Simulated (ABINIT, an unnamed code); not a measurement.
# TePb (Fm-3m): one start, several treatments of the self-energy

How much does the gap of TePb (Fm-3m) depend on the approximation to the self-energy?

Method: LDA and many-body steps on it, plane waves, in ABINIT 10.8.3.

**The experiments to reproduce.**

- Gap 0.19 eV: direct gap at L; earlier experiment (Expt. column of Table 1); 4 K; bulk crystal (literature value) (quoted in “Electronic band structure of epitaxial PbTe (111) thin films observed by angle-resolved photoemission spectroscopy”, 2017, arxiv:1704.07516).

- Gap 0.37 eV: thermally activated gap from Seebeck maximum; Seebeck coefficient maximum; bulk crystal (Bridgman-grown p-type crystal, maximum near 450-500 K) (“Site-Specific Contributions to the Band Inversion in a Topological Crystalline Insulator”, 2015, arxiv:1506.06328).

- Gap 0.32 eV: direct gap at L; earlier experiment (Expt. column of Table 1); 300 K; bulk crystal (literature value) (quoted in “Electronic band structure of epitaxial PbTe (111) thin films observed by angle-resolved photoemission spectroscopy”, 2017, arxiv:1704.07516).

**1. The structure**

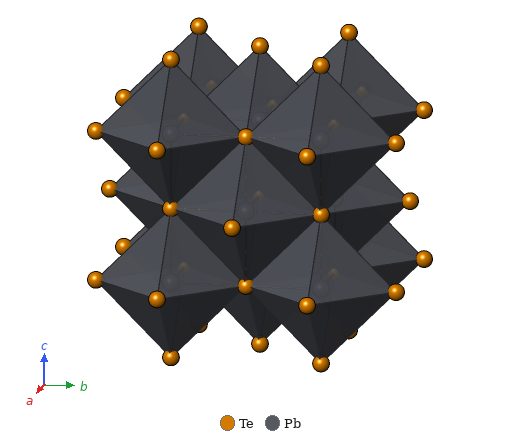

Start, viewed slightly off an axis; tellurium orange, lead dark grey. This picture shows the conventional cell, with its axes. Some periodic images of atoms are drawn too.

The cell and positions come from the Crystallography Open Database and are kept as given unless a step says otherwise. Spin-orbit coupling is left out unless a step names it.

**2. Empty states on the mesh, 4×4×4 mesh, 132 bands**

This step: ABINIT 10.8.3; DFT, LDA, plane waves, norm-conserving pseudopotentials.

The sums over transitions need many empty states on a uniform mesh; this step solves for them.

Input file run.abi:

```
acell 3*1.0 Angstrom
rprim 
  -0.000000000000 3.231000000000 3.231000000000
  3.231000000000 0.000000000000 3.231000000000
  3.231000000000 3.231000000000 0.000000000000
ntypat 2
znucl 52 82
natom 2
typat 1 2
xred 
  0.500000000000 0.500000000000 0.500000000000
  0.000000000000 -0.000000000000 -0.000000000000
pp_dirpath "pseudos"
pseudos "Te.upf, Pb.upf"
ecut 34
ngkpt 4 4 4
nshiftk 1
shiftk 0 0 0
kptopt 1
chksymbreak 0
irdden 1
istwfk *1
nband 132
prtvol 0
optdriver 6
gwr_task "HDIAGO"
paral_kgb 0
occopt 1
indata_prefix "in"
outdata_prefix "out"
tmpdata_prefix "tmp"
```

Run with:

```
$ OMP_NUM_THREADS=1 mpirun -n 4 abinit run.abi > log
```

Output:

```text
.Version 10.8.3 of ABINIT. v10.8.2 released Aug 2026.

 Symmetries : space group Fm -3 m (#225); Bravais cF (face-center cubic)
[... echo of the input left out ...]
== DATASET  1 ==================================================================
-   mpi_nproc: 4, omp_nthreads: 1 (-1 if OMP is not activated)

--- !DatasetInfo
iteration_state: {dtset: 1, }
dimensions: {natom: 2, nkpt: 8, mband: 132, nsppol: 1, nspinor: 1, nspden: 1, mpw: 4338, }
cutoff_energies: {ecut:  34.0, pawecutdg:  -1.0, }
[...]
Direct band gap semiconductor
 Fundamental gap:     0.655 (eV)
   VBM:     3.875 (eV) at k: [ 5.0000E-01,  0.0000E+00,  0.0000E+00]
   CBM:     4.531 (eV) at k: [ 5.0000E-01,  0.0000E+00,  0.0000E+00]
 Direct gap:         0.655 (eV) at k: [ 5.0000E-01,  0.0000E+00,  0.0000E+00]

== END DATASET(S) ==============================================================
================================================================================

 -outvars: echo values of variables after computation  --------
           etotal      0.0000000000E+00
            nband         132
             nkpt           8
          spgroup         225
 [... the other variables as echoed above ...]

 Calculation completed.
```

Run time: 1.9 min. Hardware: 4 MPI ranks of Arm Neoverse V1, shared host; peak memory 4.2 GiB; 7.5 min of CPU time.

Numbers from this step:

```yaml
gap: 0.6554 eV
k_of_the_valence_top: 0.5, 0, 0
k_of_the_conduction_bottom: 0.5, 0, 0
least_direct_gap: 0.6554 eV
k_points_computed: 8
lowest_point_of_the_top_converged_band_above_the_valence_top: 71.5173 eV
```

On this mesh the gap is 0.655 eV.

The density comes from a self-consistent run that is not shown.

**3. Screening, 4×4×4 mesh, 59 bands, screening to 114.3 eV**

The RPA dielectric matrix is built and inverted for each q.

This step: RPA screening on LDA, plane waves, norm-conserving pseudopotentials.

Changes to run.abi since step 2:

```diff
@@ -20,10 +20,11 @@
 chksymbreak 0
-irdden 1
 istwfk *1
-nband 132
-prtvol 0
-optdriver 6
-gwr_task "HDIAGO"
-paral_kgb 0
 occopt 1
+irdwfk 1
+optdriver 3
+nband 59
+ecuteps 4.2
+inclvkb 2
+awtr 1
+symchi 1
 indata_prefix "in"
```

Output:

```text
.Version 10.8.3 of ABINIT. v10.8.2 released Aug 2026.

 Symmetries : space group Fm -3 m (#225); Bravais cF (face-center cubic)
[... echo of the input left out ...]
== DATASET  1 ==================================================================
-   mpi_nproc: 4, omp_nthreads: 1 (-1 if OMP is not activated)

--- !DatasetInfo
iteration_state: {dtset: 1, }
dimensions: {natom: 2, nkpt: 8, mband: 59, nsppol: 1, nspinor: 1, nspden: 1, mpw: 4338, }
cutoff_energies: {ecut:  34.0, pawecutdg:  -1.0, }
electrons: {nelect:   3.00000000E+01, charge:   0.00000000E+00, occopt:   1.00000000E+00, tsmear:   1.00000000E-02, }

 SCREENING: Calculation of the susceptibility and dielectric matrices

 Based on a program developped by R.W. Godby, V. Olevano, G. Onida, and L. Reining.
 Incorporated in ABINIT by V. Olevano, G.-M. Rignanese, and M. Torrent.
.Using double precision arithmetic ; gwpc =  8

[... cell and pseudopotentials left out ...]
--------------------------------------------------------------------------------

 ==== K-mesh for the wavefunctions ====
 Number of points in the irreducible wedge :     8
[... list of points left out ...]
 Together with 48 symmetry operations and time-reversal symmetry
 yields    64 points in the full Brillouin Zone.

 ==== Q-mesh for the screening function ====
 Number of points in the irreducible wedge :     8
[... list of points left out ...]
 Together with 48 symmetry operations and time-reversal symmetry
 yields    64 points in the full Brillouin Zone.

 setmesh: FFT mesh size selected  =    30x   30x   30
          total number of points  =        27000

 vcoul_init : cutoff-mode = AUXILIARY_FUNCTION
 q-points for optical limit:   1
     1)      0.000010    0.000020    0.000030

- screening: taking advantage of time-reversal symmetry
- Maximum band index for partially occupied states nbvw = 15
- Remaining bands to be divided among processors   nbcw = 44
- Number of bands treated by each node ~11

 Number of electrons calculated from density =   30.0000; Expected =   30.0000
 average of density, n =  0.065900
 r_s =    1.5358
 omega_plasma =   24.7627 [eV]

 calculating chi0 at frequencies [eV] :
  1    0.000000E+00    0.000000E+00
  2    0.000000E+00    2.476267E+01

--------------------------------------------------------------------------------
  q-point number  1        q = ( 0.000000, 0.000000, 0.000000) [r.l.u.]
--------------------------------------------------------------------------------
[... chi0 elements left out ...]
 For q-point:  0.000010 0.000020 0.000030
  dielectric constant =  43.6835
  dielectric constant without local fields =  47.1419

  Average fulfillment of the sum rule on Im[epsilon] for q-point    1 :     51.61  [%]
[... wings left out ...]
  q-point number  2        q = ( 0.250000, 0.000000, 0.000000) [r.l.u.]
--------------------------------------------------------------------------------
[... chi0 elements left out ...]
  Average fulfillment of the sum rule on Im[epsilon] for q-point    2 :     73.84  [%]

 [... 6 further q-points ...]
```

The job ended after 18 s (4 MPI ranks; peak memory 0.77 GiB; 71 s of CPU time).

This step gave:

```yaml
eps_infinity_with_local_fields_on_this_mesh_along_the_program_s_q_direction: 43.68
the_same_without_local_fields: 47.14
plasma_frequency: 24.76 eV
plane_waves_in_the_screening_matrix: 169
```

Local fields lower ε∞ by 7 %.

**4. G0W0, Godby-Needs plasmon pole**

The self-energy is evaluated for the states that the input lists, and the levels follow from it, in one-shot runs by the linearised quasiparticle equation.

This step: G0W0 on LDA, plane waves, norm-conserving pseudopotentials.

Changes to run.abi since step 3:

```diff
@@ -23,8 +23,17 @@
 irdwfk 1
-optdriver 3
+optdriver 4
 nband 59
+gwcalctyp 0
+ecutsigx 34
+symsigma 1
+nkptgw 2
+kptgw 
+  0.5000000000 0.0000000000 0.0000000000
+  0.0000000000 0.0000000000 0.0000000000
+bdgw 
+  13 18
+  13 18
 ecuteps 4.2
-inclvkb 2
-awtr 1
-symchi 1
+irdscr 1
+ppmodel 1
 indata_prefix "in"
```

Output:

```text
.Version 10.8.3 of ABINIT. v10.8.2 released Aug 2026.

 Symmetries : space group Fm -3 m (#225); Bravais cF (face-center cubic)
[... echo of the input left out ...]
== DATASET  1 ==================================================================
-   mpi_nproc: 4, omp_nthreads: 1 (-1 if OMP is not activated)

--- !DatasetInfo
iteration_state: {dtset: 1, }
dimensions: {natom: 2, nkpt: 8, mband: 59, nsppol: 1, nspinor: 1, nspden: 1, mpw: 4338, }
cutoff_energies: {ecut:  34.0, pawecutdg:  -1.0, }
electrons: {nelect:   3.00000000E+01, charge:   0.00000000E+00, occopt:   1.00000000E+00, tsmear:   1.00000000E-02, }

 SIGMA: Calculation of the GW corrections

 Based on a program developped by R.W. Godby, V. Olevano, G. Onida, and L. Reining.
 Incorporated in ABINIT by V. Olevano, G.-M. Rignanese, and M. Torrent.
.Using double precision arithmetic ; gwpc =  8

[... cell and pseudopotentials left out ...]
--------------------------------------------------------------------------------

 ==== K-mesh for the wavefunctions ====
 Number of points in the irreducible wedge :     8
[... list of points left out ...]
 Together with 48 symmetry operations and time-reversal symmetry
 yields    64 points in the full Brillouin Zone.

 ==== Q-mesh for screening function ====
 Number of points in the irreducible wedge :     8
[... list of points left out ...]
 Together with 48 symmetry operations and time-reversal symmetry
 yields    64 points in the full Brillouin Zone.

 vcoul_init : cutoff-mode = AUXILIARY_FUNCTION
 q-points for optical limit:   1
     1)      0.000010    0.000020    0.000030
 setmesh: FFT mesh size selected  =    45x   45x   45
          total number of points  =        91125

 Number of electrons calculated from density =   30.0000; Expected =   30.0000
 average of density, n =  0.065900
 r_s =    1.5358
 omega_plasma =   24.7627 [eV]

 === KS Band Gaps ===
  >>>> For spin  1
   Minimum direct gap =   0.6554 [eV], located at k-point      :   0.5000  0.0000  0.0000
   Fundamental gap    =   0.6554 [eV], Top of valence bands at :   0.5000  0.0000  0.0000
                                       Bottom of conduction at :   0.5000  0.0000  0.0000
 SIGMA fundamental parameters:
 PLASMON POLE MODEL  1
 number of plane-waves for SigmaX                 4285
 number of plane-waves for SigmaC and W            169
 number of plane-waves for wavefunctions          4285
 number of bands                                    59
 number of independent spin polarizations            1
 number of spinorial components                      1
 number of k-points in IBZ                           8
 number of q-points in IBZ                           8
 number of symmetry operations                      48
 number of k-points in BZ                           64
 number of q-points in BZ                           64
 number of frequencies for dSigma/dE                 9
 frequency step for dSigma/dE [eV]                0.25
 number of omega for Sigma on real axis              0
 max omega for Sigma on real axis  [eV]           0.00
 zcut for avoiding poles [eV]                     0.10

 EPSILON^-1 parameters (SCR file):
 dimension of the eps^-1 matrix on file            169
 dimension of the eps^-1 matrix used               169
 number of plane-waves for wavefunctions          4285
 number of bands                                    59
 number of q-points in IBZ                           8
 number of frequencies                               2
 number of real frequencies                          1
 number of imag frequencies                          1

 matrix elements of self-energy operator (all in [eV])

 Perturbative Calculation

--- !SelfEnergy_ee
iteration_state: {dtset: 1, }
kpoint     : [   0.500,    0.000,    0.000, ]
spin       : 1
KS_gap     :    0.655
QP_gap     :    0.998
Delta_QP_KS:    0.343
data: !SigmaeeData |
     Band     E0 <VxcDFT>   SigX SigC(E0)      Z dSigC/dE  Sig(E)    E-E0       E
       13   3.040 -12.065 -14.364   1.935   0.783  -0.278 -12.350  -0.285   2.755
       14   3.040 -12.065 -14.364   1.935   0.783  -0.278 -12.350  -0.285   2.755
       15   3.875 -12.386 -13.768   1.145   0.792  -0.263 -12.573  -0.188   3.688
       16   4.531 -10.163  -7.236  -2.733   0.801  -0.249 -10.008   0.155   4.686
       17   5.112 -10.388  -7.611  -2.615   0.798  -0.252 -10.259   0.129   5.241
       18   5.112 -10.388  -7.611  -2.615   0.798  -0.252 -10.259   0.129   5.241

--- !SelfEnergy_ee
iteration_state: {dtset: 1, }
kpoint     : [   0.000,    0.000,    0.000, ]
spin       : 1
KS_gap     :    5.340
QP_gap     :    5.832
Delta_QP_KS:    0.492
data: !SigmaeeData |
     Band     E0 <VxcDFT>   SigX SigC(E0)      Z dSigC/dE  Sig(E)    E-E0       E
[...]
16   7.910 -11.177  -7.424  -3.615   0.782  -0.279 -11.069   0.108   8.018
       17   7.910 -11.177  -7.424  -3.615   0.782  -0.279 -11.069   0.108   8.018
       18   7.910 -11.177  -7.424  -3.615   0.782  -0.279 -11.069   0.108   8.018

== END DATASET(S) ==============================================================
================================================================================

 -outvars: echo values of variables after computation  --------
           etotal      0.0000000000E+00
            nband          59
             nkpt           8
          spgroup         225
 [... the other variables as echoed above ...]

 Calculation completed.
```

The job ended after 6.9 s (4 MPI ranks; peak memory 0.75 GiB).

This step gave:

- G0W0 gap on the points computed: 0.9980 eV
- starting gap on the mesh: 0.6554 eV
- k of the valence top: 0.5, 0, 0
- k of the conduction bottom: 0.5, 0, 0
- Z at the valence top: 0.792
- Z at the conduction bottom: 0.801
- least direct G0W0 gap on the computed points: 0.9980 eV

The gap on the mesh goes from 0.66 eV to 1.00 eV, a correction of +0.34 eV.

**5. G0W0, von der Linden-Horsch plasmon pole**

Changes to run.abi since step 4:

```diff
@@ -37,3 +37,3 @@
 irdscr 1
-ppmodel 1
+ppmodel 3
 indata_prefix "in"
```

Output:

```text
.Version 10.8.3 of ABINIT. v10.8.2 released Aug 2026.

 Symmetries : space group Fm -3 m (#225); Bravais cF (face-center cubic)
[... echo of the input left out ...]
== DATASET  1 ==================================================================
-   mpi_nproc: 4, omp_nthreads: 1 (-1 if OMP is not activated)

--- !DatasetInfo
iteration_state: {dtset: 1, }
dimensions: {natom: 2, nkpt: 8, mband: 59, nsppol: 1, nspinor: 1, nspden: 1, mpw: 4338, }
cutoff_energies: {ecut:  34.0, pawecutdg:  -1.0, }
electrons: {nelect:   3.00000000E+01, charge:   0.00000000E+00, occopt:   1.00000000E+00, tsmear:   1.00000000E-02, }

 SIGMA: Calculation of the GW corrections

 Based on a program developped by R.W. Godby, V. Olevano, G. Onida, and L. Reining.
 Incorporated in ABINIT by V. Olevano, G.-M. Rignanese, and M. Torrent.
.Using double precision arithmetic ; gwpc =  8

[... cell and pseudopotentials left out ...]
--------------------------------------------------------------------------------

 ==== K-mesh for the wavefunctions ====
 Number of points in the irreducible wedge :     8
[... list of points left out ...]
 Together with 48 symmetry operations and time-reversal symmetry
 yields    64 points in the full Brillouin Zone.

 ==== Q-mesh for screening function ====
 Number of points in the irreducible wedge :     8
[... list of points left out ...]
 Together with 48 symmetry operations and time-reversal symmetry
 yields    64 points in the full Brillouin Zone.

 vcoul_init : cutoff-mode = AUXILIARY_FUNCTION
 q-points for optical limit:   1
     1)      0.000010    0.000020    0.000030
 setmesh: FFT mesh size selected  =    45x   45x   45
          total number of points  =        91125

 Number of electrons calculated from density =   30.0000; Expected =   30.0000
[...]
number of omega for Sigma on real axis              0
 max omega for Sigma on real axis  [eV]           0.00
 zcut for avoiding poles [eV]                     0.10

 EPSILON^-1 parameters (SCR file):
 dimension of the eps^-1 matrix on file            169
 dimension of the eps^-1 matrix used               169
 number of plane-waves for wavefunctions          4285
 number of bands                                    59
 number of q-points in IBZ                           8
 number of frequencies                               2
 number of real frequencies                          1
 number of imag frequencies                          1

 matrix elements of self-energy operator (all in [eV])

 Perturbative Calculation

--- !SelfEnergy_ee
iteration_state: {dtset: 1, }
kpoint     : [   0.500,    0.000,    0.000, ]
spin       : 1
KS_gap     :    0.655
QP_gap     :    0.987
Delta_QP_KS:    0.331
data: !SigmaeeData |
     Band     E0 <VxcDFT>   SigX SigC(E0)      Z dSigC/dE  Sig(E)    E-E0       E
       13   3.040 -12.065 -14.364   1.641   0.842  -0.187 -12.620  -0.554   2.486
       14   3.040 -12.065 -14.364   1.641   0.842  -0.187 -12.620  -0.554   2.486
       15   3.875 -12.386 -13.768   0.868   0.848  -0.179 -12.822  -0.436   3.439
[...]
--- !SelfEnergy_ee
iteration_state: {dtset: 1, }
kpoint     : [   0.000,    0.000,    0.000, ]
spin       : 1
KS_gap     :    5.340
QP_gap     :    6.018
Delta_QP_KS:    0.678
data: !SigmaeeData |
     Band     E0 <VxcDFT>   SigX SigC(E0)      Z dSigC/dE  Sig(E)    E-E0       E
[...]
17   7.910 -11.177  -7.424  -3.749   0.847  -0.181 -11.174   0.004   7.914
       18   7.910 -11.177  -7.424  -3.749   0.847  -0.181 -11.174   0.004   7.914

== END DATASET(S) ==============================================================
================================================================================

 -outvars: echo values of variables after computation  --------
           etotal      0.0000000000E+00
            nband          59
             nkpt           8
          spgroup         225
 [... the other variables as echoed above ...]

 Calculation completed.
```

Run time: 5.2 s. Hardware: 4 MPI ranks; peak memory 0.67 GiB.

This step gave:

| Item | Value |
| --- | --- |
| G0W0 gap on the points computed | 0.9860 eV |
| starting gap on the mesh | 0.6554 eV |
| k of the valence top | 0.5, 0, 0 |
| k of the conduction bottom | 0.5, 0, 0 |
| Z at the valence top | 0.848 |
| Z at the conduction bottom | 0.857 |
| least direct G0W0 gap on the computed points | 0.9860 eV |

Against G0W0 in ABINIT (4×4×4 mesh, 59 bands, screening to 114.3 eV, Godby-Needs plasmon pole), the gap moves by −0.012 eV.

**6. G0W0, Engel-Farid plasmon pole**

Changes to run.abi since step 5:

```diff
@@ -37,3 +37,3 @@
 irdscr 1
-ppmodel 3
+ppmodel 4
 indata_prefix "in"
```

Output:

```text
.Version 10.8.3 of ABINIT. v10.8.2 released Aug 2026.

 Symmetries : space group Fm -3 m (#225); Bravais cF (face-center cubic)
[... echo of the input left out ...]
== DATASET  1 ==================================================================
-   mpi_nproc: 4, omp_nthreads: 1 (-1 if OMP is not activated)

--- !DatasetInfo
iteration_state: {dtset: 1, }
dimensions: {natom: 2, nkpt: 8, mband: 59, nsppol: 1, nspinor: 1, nspden: 1, mpw: 4338, }
cutoff_energies: {ecut:  34.0, pawecutdg:  -1.0, }
[...]
Band     E0 <VxcDFT>   SigX SigC(E0)      Z dSigC/dE  Sig(E)    E-E0       E
[...]
17   7.910 -11.177  -7.424  -3.636   0.785  -0.275 -11.085   0.092   8.002
       18   7.910 -11.177  -7.424  -3.636   0.785  -0.275 -11.085   0.092   8.002

== END DATASET(S) ==============================================================
================================================================================

 -outvars: echo values of variables after computation  --------
           etotal      0.0000000000E+00
            nband          59
             nkpt           8
          spgroup         225
 [... the other variables as echoed above ...]

 Calculation completed.
```

It took 5.2 s on 4 MPI ranks; peak memory 0.67 GiB.

Numbers from this step:

| Property | Result |
| --- | --- |
| G0W0 gap on the points computed | 1.02 eV |
| starting gap on the mesh | 0.6554 eV |
| k of the valence top | 0.5, 0, 0 |
| k of the conduction bottom | 0.5, 0, 0 |
| least direct G0W0 gap on the computed points | 1.02 eV |

Against G0W0 in ABINIT (4×4×4 mesh, 59 bands, screening to 114.3 eV, Godby-Needs plasmon pole), the gap moves by +0.022 eV.

(Part 1 of 2 ends here.)

[Paths, hosts, dates, memory and timing lines, banners, echoed tables and standing remarks are left out of the program output.]

[Logs are printed without paths, hosts, clocks, repeated set-up lines and the standing remarks that a program may print on its own settings, such as how far it seeks lower states.]

[Runs of the session that timed out or met a known fault of the program may be left out.]

[Hosts, paths, dates, database ids (printed as entryN), source tags and the programs' standing remarks are cut or masked in the printed files.]

[G0W0 gaps are taken among the corrected bands and points alone; a level outside them can change the order at an edge.]

[Where the unnamed code stands beside ABINIT at settings called matched, ABINIT's density can come from a denser mesh and the files from another edition; pairs whose starting gaps differed by over 0.03 eV were left out, so agreement reads better than it is.]
